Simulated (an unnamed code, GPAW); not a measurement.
## Accuracy in the optics of PtI2 (model structure)

Settings are changed, step by step, from a base run on PtI2 (model structure). The cell was made here by substitution or stacking, whether or not such a phase is known. The cell is first relaxed with the unnamed code.

Program: GPAW 26.7.0. Level of theory: DFT, PBE, plane-wave PAW (GPAW data sets), scalar-relativistic, RPA, optical limit. Results are calculated unless marked as measured.

**1. Starting point**

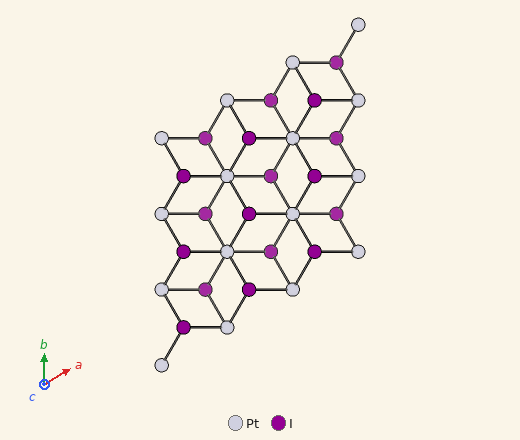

Start, viewed from above; platinum light grey, iodine purple. 3×3×1 cells are drawn. Some periodic images of atoms are drawn too.

The cell holds 3 atoms: 1 Pt and 2 I. Cell: a = 3.997 Å, b = 3.997 Å, c = 30.520 Å, α = 90.0°, β = 90.0°, γ = 60.0°. All Ni replaced by Pt in a single layer of NiI2. Vacuum lies along c. The height across the vacuum is the one that the program set for its solve, not the one typed.

**2. Relaxation**

Spectra hang on bond lengths, so the cell is first brought to its minimum.

This step: DFT, PBE, plane-wave PAW, default files, scalar-relativistic, relaxation (unnamed code).

input.yaml reads:

```yaml
crystal:
  lattice:
    - [3.996561191, -2.9e-09, 0.0]
    - [1.998280598, 3.4611235177, 0.0]
    - [0.0, 0.0, 19.27233333]
  atoms:
    - { symbol: Pt, position: [0.0, 0.0, 0.5] }
    - { symbol: I, position: [0.3333333333, 0.3333333333, 0.587178] }
    - { symbol: I, position: [0.6666666667, 0.6666666667, 0.412822] }
  periodic: [true, true, false]
kpoints:
  mp_grid: { grid: [7, 7, 1] }
scf:
  occupations: { method: fermi_dirac, width: 0.05 }
hamiltonian:
  xc: pbe
output:
  forces: true
  stress: true
  write_density: true
  write_potential: true
  elf: true
  volumetric_format: npy
relax:
  f_tol: 0.02
  max_steps: 50
  cell: {}
```

Command:

```sh
$ dft run input.yaml --threads 1 --pin off --max-ram 4096MiB --backend cpu --events-out ev --progress --plain --runs-dir out
```

Numbers of over 12 decimals in the logs are rounded to 6 here.

Log:

```text
[...]
F+E_penalty+E_count = -27548.49549969 eV   max|allowed force component| = 6.518e-3 eV/Å   (the final SCF, on the basis selected at the relaxed cell)
  cell:  # Å, volume = 432.9536 Å³
    - [4.047246, -2.930069571542162e-9, 0]
    - [2.023623, 3.505018, 0]
    - [0, 0, 30.520494]
  atoms:
    - { symbol: Pt, position: [0, 0, 0.315728] }
    - { symbol: I, position: [0.333333, 0.333333, 0.366591] }
    - { symbol: I, position: [0.666667, 0.666667, 0.264864] }
[key lines of the parts left out:]
SCF converged after 8 iterations
Free energy (F): -27548.495500 eV
Fermi energy:    -4.515041 eV
P = ½ c Tr σ = 0.0390 N/m
```

It took 40 s on 1 thread of Arm Neoverse V2, shared host; peak memory 0.6 GiB.

With the open boundary the program solves in a cell lengthened to 30.5 Å along the normal; volumes below are of that cell.

Relaxation path:

```csv
step,energy less that of the first step (eV),largest force component (eV/Å),volume (Å³)
1,0.0000,0.6446,422.18
2,-0.0235,0.6293,426.79
3,-0.0727,0.0589,428.94
4,-0.0739,0.0072,431.00
5,-0.0741,0.0066,432.95
6*,-0.0745,0.0065,432.95
```

Relaxation steps marked * repeat the geometry before them on a plane-wave basis chosen anew for their cell, so energy and pressure can jump there.

The run keeps the 12 symmetry operations that it works with, so distortions that break them were not tested.

```csv
cell as run,before,after,change
a (Å),3.997,4.047,+1.3 %
b (Å),3.997,4.047,+1.3 %
```

The atoms that moved most (Å, along periodic axes as changes of fractional coordinates times the final cell, across vacuum about the mean position):

```csv
atom,dx,dy,dz,length
I3,0.000,0.000,0.128,0.128
I2,0.000,0.000,-0.128,0.128
```

Final coordinates:

```
Pt I
1.0
     4.04725    0.00000    0.00000
     2.02362    3.50502    0.00000
     0.00000    0.00000   30.52049
Pt I
1 2
Direct
  0.00000 0.00000 0.31573
  0.33333 0.33333 0.36659
  0.66667 0.66667 0.26486
```

The relaxation ends with a largest force component of 0.0065 eV/Å.

**3. Ground state**

The self-consistent density comes first; it also tells whether there is a gap, which decides the occupations and the need for a Drude term.

This step: DFT, PBE, plane-wave PAW (GPAW data sets), scalar-relativistic, ground state (GPAW 26.7.0).

The cell differs from the one that the last finished run ended in (c 30.520 → 19.272 Å).

gs.py reads:

```python
from ase import Atoms
from ase.dft.bandgap import bandgap
from gpaw import GPAW, PW, FermiDirac

atoms = Atoms(['Pt', 'I', 'I'],
              cell=[[4.047245657715, -0.000000002922, 0.000000000000],
                    [2.023622831388, 3.505017553476, 0.000000000000],
                    [0.000000000000, 0.000000000000, 19.272333330000]],
              scaled_positions=[[1.000000000000, 1.000000000000, 0.500000000000],
                                [0.333333333333, 0.333333333333, 0.580549546300],
                                [0.666666666667, 0.666666666667, 0.419450453700]],
              pbc=[True, True, False])
atoms.calc = GPAW(mode=PW(450), xc='PBE', kpts={'size': (6, 6, 1), 'gamma': True},
                  occupations=FermiDirac(0.05), maxiter=150, txt='gs.txt')
print('energy (eV)', atoms.get_potential_energy())
print('Fermi level (eV)', atoms.calc.get_fermi_level())
print('valence electrons', atoms.calc.get_number_of_electrons())
print('gap (eV)', bandgap(atoms.calc, output=None)[0])
print('direct gap (eV)', bandgap(atoms.calc, direct=True, output=None)[0])
atoms.calc.write('gs.gpw')
```

Command:

```sh
$ OMP_NUM_THREADS=1 python gs.py
```

Log:

```text
__  _  _
 | _ |_)|_||  |
 |__||  | ||/\| - 26.7.0

Versions:
  Python: 3.12.14
  ASE:    3.29.0
  Numpy:  2.5.5
  Scipy:  1.18.1
  Libxc:  7.0.0

Input parameters:
  mode=PW(ecut=450.000000),
  kpts=MonkhorstPack(size=(6, 6, 1), gamma=True),
  maxiter=150,
  occupations=Occupations(name='fermi-dirac', width=0.05, fixmagmom=False),
  xc=XC(name='PBE')

Diagonalizing LCAO Hamiltonian
Converting LCAO to pw mode

       I
[...]
|          0 |       -53.509 |     2.000 |
|        ... |               |           |
|          6 |        -5.843 |     2.000 |
|          7 |        -5.843 |     2.000 |
[...]
|         18 |         3.074 |     0.000 |
|         19 |         3.282 |     0.000 |

No gap
No difference between direct/indirect transitions
vacuum-level: 3.519  # V

--- standard output ---
energy (eV) -9.051260
Fermi level (eV) -1.091827
valence electrons 30.0
gap (eV) 0.0
direct gap (eV) 0.0
[key lines of the parts left out:]
Converged in 15 steps
Free energy:      -9.066736
dipole moment: (-20.433105, -11.797059, 0.000172)  # |e|*Ang
```

Read-outs, printed or worked out from the files:

```
energy       : -9.051 eV
Fermi energy : -1.092 eV
electrons    : 30
```

There are states at the Fermi level within the smearing, so the occupations stay smeared and the carriers get a Drude term.

**4. Bands for the response**

The response needs many more empty bands than the density does.

This step: DFT, PBE, plane-wave PAW (GPAW data sets), scalar-relativistic, bands at fixed density (GPAW 26.7.0).

nscf.py reads:

```python
from ase.dft.bandgap import bandgap
from gpaw import GPAW, FermiDirac

calc = GPAW('gs.gpw').fixed_density(kpts={'size': (24, 24, 1), 'gamma': True}, nbands=63, convergence={'bands': 57},
                                    occupations=FermiDirac(0.05), txt='nscf.txt')
print('gap (eV)', bandgap(calc, output=None)[0])
print('direct gap (eV)', bandgap(calc, direct=True, output=None)[0])
print('top band over the Fermi level (eV)', min(calc.get_eigenvalues(kpt=k)[56] for k in range(len(calc.get_ibz_k_points()))) - calc.get_fermi_level())
calc.write('full.gpw', mode='all')
```

Command:

```sh
$ OMP_NUM_THREADS=1 python nscf.py
```

Log:

```text
Diagonalizing LCAO Hamiltonian
Converting LCAO to pw mode
convergence criteria:
- Maximum integral of absolute [eigenst]ate change: 4e-08 eV^2 / valence electron
maximum number of iterations: 150

SCF iterations
|iter     |      energy | eigst |  dens |
|iter:   1||             | +3.51 |       |
|iter:   2||             | +2.09 |       |
|iter:   3||             | +1.11 |       |
[...]
|iter:  12||             | -6.37 |       |
|iter:  13||             | -6.95 |       |
|iter:  14||             | -7.50c|       |
SCF steps: 14
  __  _  _
 | _ |_)|_||  |
 |__||  | ||/\| - 26.7.0

Versions:
  Python: 3.12.14
  ASE:    3.29.0
  Numpy:  2.5.5
  Scipy:  1.18.1
  Libxc:  7.0.0

Input parameters:
  mode=PW(ecut=450.000000),
  convergence={'bands': 57},
  gpts=array([20, 20, 96]),
  kpts=MonkhorstPack(size=(24, 24, 1), gamma=True),
  maxiter=150,
  nbands=63,
  occupations=Occupations(name='fermi-dirac', width=0.05, fixmagmom=False),
  parallel={},
  xc=XC(name='PBE')

--- standard output ---
gap (eV) 0.0
direct gap (eV) 0.0
top band over the Fermi level (eV) 17.296767
```

**5. Dielectric function, RPA**

Local fields let the induced charge screen the field inside the cell, which as a rule lowers ε, most along directions where the density is uneven.

This step: DFT, PBE, plane-wave PAW (GPAW data sets), scalar-relativistic, RPA, optical limit (GPAW 26.7.0).

df.py reads:

```python
from gpaw.response.df import DielectricFunction

df = DielectricFunction('full.gpw', frequencies={'type': 'nonlinear', 'domega0': 0.03, 'omega2': 8},
                        ecut=50,
                        eta=0.05,
                        nbands=57,
                        truncation='2D',
                        rate=0.03,
                        txt='df.txt')
for direction in ['x', 'z']:
    df.get_polarizability(xc='RPA', direction=direction, filename=f'df_{direction}.csv')
```

Command:

```sh
$ OMP_NUM_THREADS=1 python df.py
```

Log:

```text
Using integrator: PointIntegrator
NonLinearFrequencyDescriptor(from 0.000 to 71.584 eV, 508 points)
Nonperiodic BCs:  [False False  True]
Using integrator: PointIntegrator
NonLinearFrequencyDescriptor(from 0.000 to 71.584 eV, 508 points)
Nonperiodic BCs:  [False False  True]
Using integrator: PointIntegrator

Calculating chi0 body with:
    Ground state adapter containing:
    Number of spins: 1
    Number of kpoints: 576
    Number of irreducible kpoints: 61
    Number of completely occupied states: 14
    Number of partially occupied states: 16

[...]
Integral kind: spectral function wings

Calculating drude chi0 with:
    Number of frequency points:508
    Plasma frequency decay rate: 0.03 eV

    Ground state adapter containing:
    Number of spins: 1
    Number of kpoints: 576
    Number of irreducible kpoints: 61
    Number of completely occupied states: 14
    Number of partially occupied states: 16

Symmetries of q_c:
    Direct symmetries (Uq -> q): 12
    Indirect symmetries (TUq -> q): 0
In total 12 allowed symmetries.

61 groups of equivalent kpoints. 89.409722% reduction.

Integral kind: intraband
Plasma frequency:
[[2.21+0.j 0.  +0.j 0.  +0.j]
 [0.  +0.j 2.21+0.j 0.  -0.j]
 [0.  +0.j 0.  -0.j 0.05+0.j]]
```

The absorbance of the free sheet, E ∥ x has structure finer than the step of the table below, so its rows give means over 1 eV, whole bins alone (the curve runs from 0.305 to 17.3 eV). Peaks (eV: height): 0.4: 16.5, 5.0: 16.3, 7.2: 9.46, 9.1: 10.2, 10.1: 10.6, 11.0: 10.3, 14.2: 6.76.

Sum at mesh points, not converged in k. Table of absorbance of the free sheet, E ∥ x by photon energy; means over each step:

```csv
photon energy (eV),"absorbance of the free sheet, E ∥ x (%)"
1,1.50
2,3.79
3,4.64
4,3.81
5,13.4
6,6.17
7,7.73
8,6.25
9,8.02
10,8.89
11,8.30
12,6.83
13,5.24
14,5.49
15,4.77
16,4.04
```

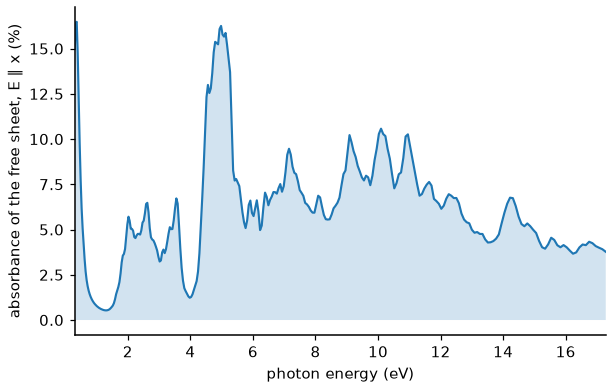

Absorbance of the free sheet, E ∥ x against photon energy.

**6. Coarser mesh, 12×12×1**

The spectrum is a sum over the zone, so the mesh is the first thing to converge.

This step: DFT, PBE, plane-wave PAW (GPAW data sets), scalar-relativistic, bands at fixed density (GPAW 26.7.0).

nscf.py, as its differences from that of step 4:

```diff
@@ -3,3 +3,3 @@
 
-calc = GPAW('gs.gpw').fixed_density(kpts={'size': (24, 24, 1), 'gamma': True}, nbands=63, convergence={'bands': 57},
+calc = GPAW('gs.gpw').fixed_density(kpts={'size': (12, 12, 1), 'gamma': True}, nbands=63, convergence={'bands': 57},
                                     occupations=FermiDirac(0.05), txt='nscf.txt')
```

Command:

```sh
$ OMP_NUM_THREADS=1 python nscf.py
```

Log:

```text
Diagonalizing LCAO Hamiltonian
Converting LCAO to pw mode
convergence criteria:
- Maximum integral of absolute [eigenst]ate change: 4e-08 eV^2 / valence electron
maximum number of iterations: 150

SCF iterations
|iter     |      energy | eigst |  dens |
|iter:   1||             | +3.51 |       |
|iter:   2||             | +2.09 |       |
|iter:   3||             | +1.11 |       |
[...]
|iter:  13||             | -6.79 |       |
|iter:  14||             | -7.39 |       |
|iter:  15||             | -7.72c|       |
SCF steps: 15
  __  _  _
 | _ |_)|_||  |
 |__||  | ||/\| - 26.7.0

Versions:
  Python: 3.12.14
  ASE:    3.29.0
  Numpy:  2.5.5
  Scipy:  1.18.1
  Libxc:  7.0.0

Input parameters:
  mode=PW(ecut=450.000000),
  convergence={'bands': 57},
  gpts=array([20, 20, 96]),
  kpts=MonkhorstPack(size=(12, 12, 1), gamma=True),
  maxiter=150,
  nbands=63,
  occupations=Occupations(name='fermi-dirac', width=0.05, fixmagmom=False),
  parallel={},
  xc=XC(name='PBE')

--- standard output ---
gap (eV) 0.0
direct gap (eV) 0.0
top band over the Fermi level (eV) 17.300743
```

**7. Dielectric function on the coarser mesh, 12×12×1**

A change of the response mesh tests the sum over the zone.

This step: DFT, PBE, plane-wave PAW (GPAW data sets), scalar-relativistic, RPA, optical limit (GPAW 26.7.0).

df.py, as its differences from that of step 5:

```diff
@@ -9,3 +9,3 @@
                         txt='df.txt')
-for direction in ['x', 'z']:
+for direction in ['x']:
     df.get_polarizability(xc='RPA', direction=direction, filename=f'df_{direction}.csv')
```

Command:

```sh
$ OMP_NUM_THREADS=1 python df.py
```

Log:

```text
Using integrator: PointIntegrator
NonLinearFrequencyDescriptor(from 0.000 to 71.584 eV, 508 points)
Nonperiodic BCs:  [False False  True]
Using integrator: PointIntegrator
NonLinearFrequencyDescriptor(from 0.000 to 71.584 eV, 508 points)
Nonperiodic BCs:  [False False  True]
Using integrator: PointIntegrator

Calculating chi0 body with:
    Ground state adapter containing:
    Number of spins: 1
    Number of kpoints: 144
    Number of irreducible kpoints: 19
    Number of completely occupied states: 14
    Number of partially occupied states: 16

[...]
Integral kind: spectral function wings

Calculating drude chi0 with:
    Number of frequency points:508
    Plasma frequency decay rate: 0.03 eV

    Ground state adapter containing:
    Number of spins: 1
    Number of kpoints: 144
    Number of irreducible kpoints: 19
    Number of completely occupied states: 14
    Number of partially occupied states: 16

Symmetries of q_c:
    Direct symmetries (Uq -> q): 12
    Indirect symmetries (TUq -> q): 0
In total 12 allowed symmetries.

19 groups of equivalent kpoints. 86.805556% reduction.

Integral kind: intraband
Plasma frequency:
[[1.99-0.j 0.  -0.j 0.  +0.j]
 [0.  -0.j 1.99-0.j 0.  +0.j]
 [0.  -0.j 0.  +0.j 0.04+0.j]]
```

The sum runs over mesh points 0.15 Å⁻¹ apart with no interpolation, so peaks are partly noise of the mesh, and the Drude plasma energy, a sum over the Fermi surface, isn't converged.

The absorbance of the free sheet has structure finer than the step of the table below, so its rows give means over 1 eV, whole bins alone (the curve runs from 0.305 to 17.3 eV). Peaks (eV: height): base run 0.4: 16.5, 5.0: 16.3, 7.2: 9.46, 9.1: 10.2, 10.1: 10.6, 11.0: 10.3, 14.2: 6.76; dielectric function on the coarser mesh, 12×12×1 0.4: 17.9, 4.8: 17.4, 5.1: 17.1, 6.9: 9.08, 9.2: 9.82, 10.1: 10.7, 11.0: 10.4.

The runs together. Table of absorbance of the free sheet by photon energy; means over each step:

```csv
photon energy (eV),base run (%),"dielectric function on the coarser mesh, 12×12×1 (%)"
1,1.50,1.37
2,3.79,3.79
3,4.64,4.62
4,3.81,3.81
5,13.4,13.4
6,6.17,5.85
7,7.73,7.92
8,6.25,6.27
9,8.02,8.00
10,8.89,8.77
11,8.30,8.39
12,6.83,6.76
13,5.24,5.31
14,5.49,5.42
15,4.77,4.87
16,4.04,3.97
```

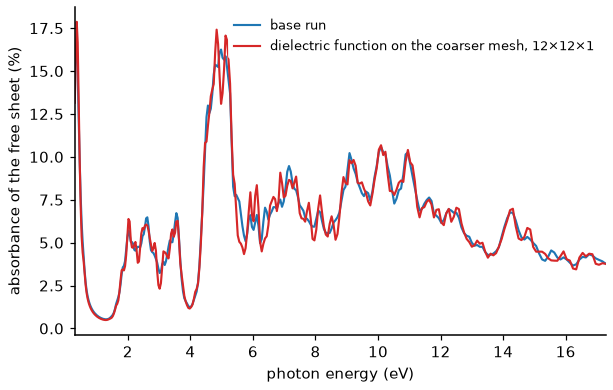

Absorbance of the free sheet against photon energy.

**8. Results**

In words: The carriers' damping of 0.03 eV is typed, not computed; it shapes the response at the lowest energies. The run has no spin polarisation; magnetic order or correlation, untested here, could change the spectrum. Spin-orbit coupling is left out although heavy atoms are present. The curves end at 17 eV, about where the summed bands run out. GPAW gives the polarisability directly, with the Coulomb interaction cut off across the sheet. In this version of GPAW the matrix elements of the optical limit are incomplete, which can lower ε − 1 by up to a tenth where first-row anions or d states rule, and shift it by more in d metals. GPAW's carrier term has the form −ωp²/(ω + i·rate)², which damps like twice the rate and fails at low energy, so the curves leave the lowest energies out. In the base run the sum runs over mesh points 0.07 Å⁻¹ apart with no interpolation, so peaks are partly noise of the mesh, and the Drude plasma energy, a sum over the Fermi surface, isn't converged.

[Machine, clock and banner lines and Python warnings are left out of the logs.]

[Logs are printed without paths, hosts, clocks, repeated set-up lines and the standing remarks that a program may print on its own settings, such as how far it seeks lower states.]

[Hosts, paths, dates, database ids (printed as entryN), source tags and the programs' standing remarks are cut or masked in the printed files.]
